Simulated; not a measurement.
## HfOs: 5 runs along one coordinate

System: HfOs (P4/mmm, 2 atoms in the cell).
Method: DFT PBEsol, scalar-relativistic, plane waves, PAW, no spin polarisation.

The 5 runs differ only in the geometry, by a strain of the cell at fixed fractional positions. Against run 3, the strain is εxx = η and εyy = η. The structure derives from an entry of the Crystallography Open Database.

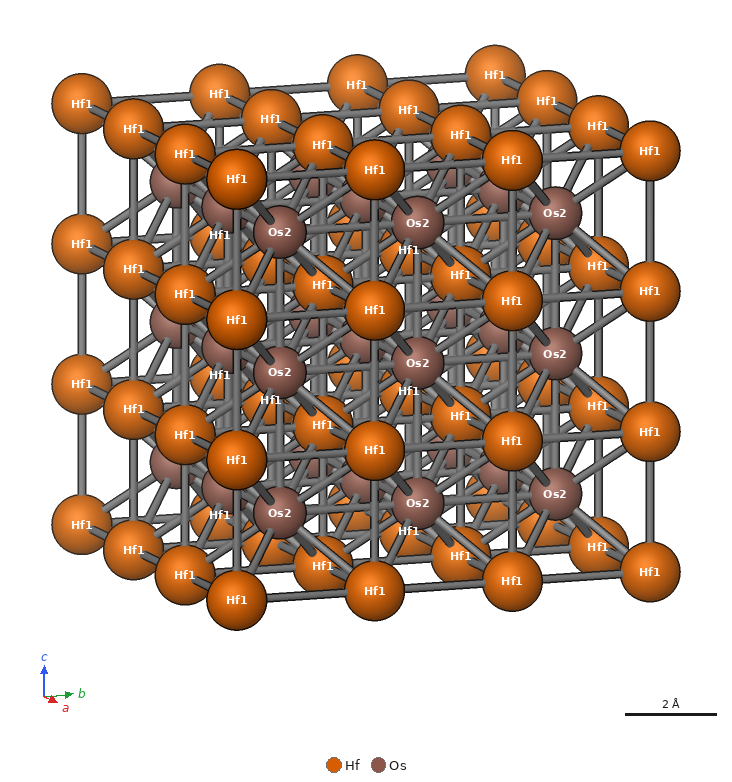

Figure 1. The structure of run 3 (ball-and-stick view of the cell of the calculation, repeated 3 × 3 × 3, seen slightly off an axis; atoms are numbered from 1 in the order of the input). An atom can appear more than once, as a periodic image.

**Input of run 3**
```yaml
crystal:
  lattice:
    - [3.239, 0.0, 0.0]
    - [0.0, 3.239, 0.0]
    - [0.0, 0.0, 3.14183]
  atoms:
    - { symbol: Hf, position: [0.0, 0.0, 0.0] }
    - { symbol: Os, position: [0.5, 0.5, 0.5] }
basis:
  ecutwfc: 420
kpoints:
  mp_grid: { grid: [14, 14, 14] }
hamiltonian:
  xc: pbesol
scf:
  occupations: { method: gaussian, width: 0.15 }
output:
  forces: true
  stress: true
  eigenvalues: true
```

Command:
```bash
dft run input.yaml --threads 1 --pin off --max-ram 2560MiB --backend cpu --events-out ev --progress --plain --runs-dir out
```

Run 2 differs from it as follows:
```diff
-    - [3.239, 0.0, 0.0]
-    - [0.0, 3.239, 0.0]
+    - [3.190415, 0.0, 0.0]
+    - [0.0, 3.190415, 0.0]
```

**Results, with one run withheld**

```csv
run,strain parameter η (%),"free energy per atom, from the lowest run given (meV)",pressure (GPa)
1,−3.0000,66.40,21.88
2,−1.5000,?,?
3,0.0000,0.00,4.21
4,1.5000,10.43,−2.91
5,3.0000,45.89,−9.03
```

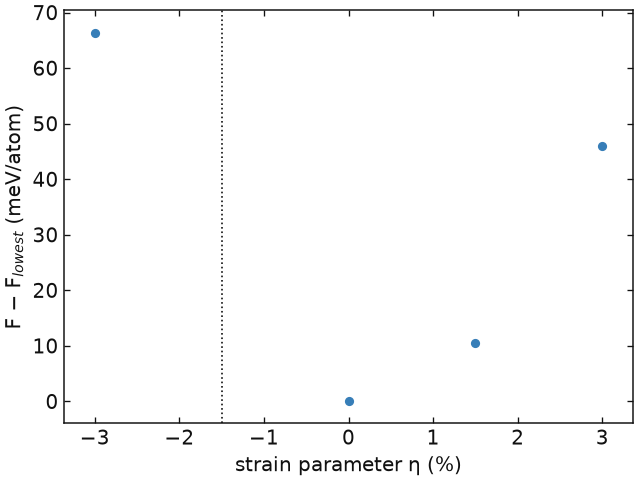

Figure 2. Free energy per atom of the runs given; the dotted line marks run 2.

What should run 2 give?

A quadratic polynomial in the coordinate, fitted to the 4 runs given, misses them by at most 0.89 meV per atom. With x = η − 0.3750, it reads F = 0.27822 + 1.2881 x + 6.1769 x² (meV per atom). At run 2 it gives 19.58 meV per atom, and the run itself gives 17.61. The fit has its minimum at η = 0.2707 %. The fit misses that run by 1.97 meV per atom.

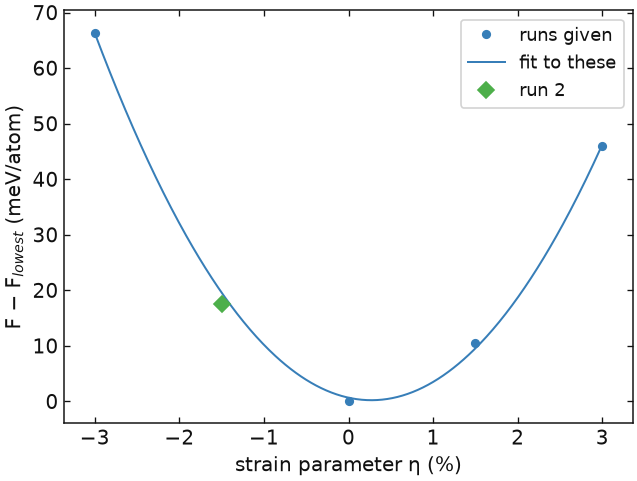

Figure 3. The fit and the withheld run.

**Output, shortened to warnings, some set-up lines, iterations and results (run 2)**
```
Basis set: ecut = 420 eV, 619 PW (Γ), exchange–correlation on 48×48×48 points (8 copies of the dense FFT grid, shifted against one another)
Symmetry: 16 space group operations
k-points: 288 of 2744
Initial density: superposition of atomic densities (neutral atoms: chi_scale 0, normalization atom), corrected by the library's trained network
[...]
SCF iter   1: F=—  HF=-26850.330636 eV  |F-HF|=—  |Δ(HF+E_count)|=         —  Δρ=1.00e-2  dr2=6.37e-2  ethr=1.77e-3  ⟨swp⟩=4.4  Hψ=26452  notcnv=0
SCF iter   2: F=—  HF=-26850.324245 eV  |F-HF|=—  |Δ(HF+E_count)|=   6.39e-3  Δρ=5.87e-3  dr2=2.31e-2  ethr=1.52e-4  ⟨swp⟩=1.0  Hψ=9792  notcnv=0
SCF iter   3: F=—  HF=-26850.320543 eV  |F-HF|=—  |Δ(HF+E_count)|=   3.70e-3  Δρ=9.37e-4  dr2=2.73e-4  ethr=5.51e-5  ⟨swp⟩=2.0  Hψ=8359  notcnv=0  defer=1
SCF iter   4: F=—  HF=-26850.320531 eV  |F-HF|=—  |Δ(HF+E_count)|=   1.17e-5  Δρ=3.10e-4  dr2=5.05e-5  ethr=6.50e-7  ⟨swp⟩=2.2  Hψ=11737  notcnv=0  defer=1
SCF iter   5: F=—  HF=-26850.320448 eV  |F-HF|=—  |Δ(HF+E_count)|=   8.35e-5  Δρ=1.07e-4  dr2=1.61e-6  ethr=1.20e-7  ⟨swp⟩=2.2  Hψ=13084  notcnv=0  defer=1
SCF iter   6: F=—  HF=-26850.320431 eV  |F-HF|=—  |Δ(HF+E_count)|=   1.70e-5  Δρ=1.22e-5  dr2=3.02e-8  ethr=2.38e-10  ⟨swp⟩=6.3  Hψ=36363  notcnv=0
SCF iter   7: F=-26850.320431 eV  HF=-26850.320431 eV  |F-HF|=1.57e-8  |Δ(HF+E_count)|=   2.29e-8  Δρ=4.43e-6  dr2=5.90e-9  ethr=7.20e-11  ⟨swp⟩=4.0  Hψ=24880  notcnv=0
SCF 1 converged in 7 iterations: F = -26850.320431 eV  dr2 = 5.90e-9
SCF converged after 7 iterations
Free energy (F): -26850.320431 eV
Harris-Foulkes:  -26850.320431 eV  (|F-HF|=1.57e-8)
Internal energy: -26850.317584 eV  (E = F + TS)
E sigma→0 (E₀):  -26850.319008 eV
Entropy (-TS):   -0.002847 eV (-1.423 meV/atom)
Fermi energy:    25.257995 eV
--- Per-component energies (eV) ---
  E_band       = 109.993273
  E_kinetic    = 994.323674
  E_local      = -5389.763709  (includes V_loc(G=0)·N_el)
  E_nonlocal   = -1235.418081
  E_hartree    = 2546.336966
  E_xc         = -566.063392
  E_vxc        = -553.750083  (∫ρ·V_xc dr)
  E_paw        = -15689.751990  (= ΣΔE_a)
  E_vpaw       = 1201.931595  (= ΣTr[D̂ρ^β])
  E_aug_tail   = -0.000060  (compensation charges beyond the density's cutoff)
  E_ewald      = -7511.480017
  E_core_change = 1.499025  (= ΣΔE_core)
  E_smearing   = -0.002847  (= −TS)
  E_closure    = 0.000000  (closes the sum)
  Σ components = -26850.320431   (vs F -26850.320431, Δ=0.00e0)
--- Forces (eV/Å), atoms counted from 1 ---
  atom   1  Hf    -0.00000000     0.00000000     0.00000000
  atom   2  Os     0.00000000     0.00000000     0.00000000
  max |Σ_I F_I| component: 9.43e-29 eV/Å
--- Stress (GPa, compression-positive) ---
       10.743135       0.000000       0.000000
        0.000000      10.743135       0.000000
        0.000000       0.000000      15.790870
  P = ⅓ Tr σ = 12.4257 GPa (124.257 kbar)
```

Notes: Spin–orbit coupling is left out, which matters for Hf and Os.

Cost: 5 timed runs behind this (PBEsol single point; inputs of 2 atoms) took 5.4 to 15 s of wall time each (median 14 s), on one thread of Arm Neoverse V1. The hosts were shared with other jobs. The program was a development build.
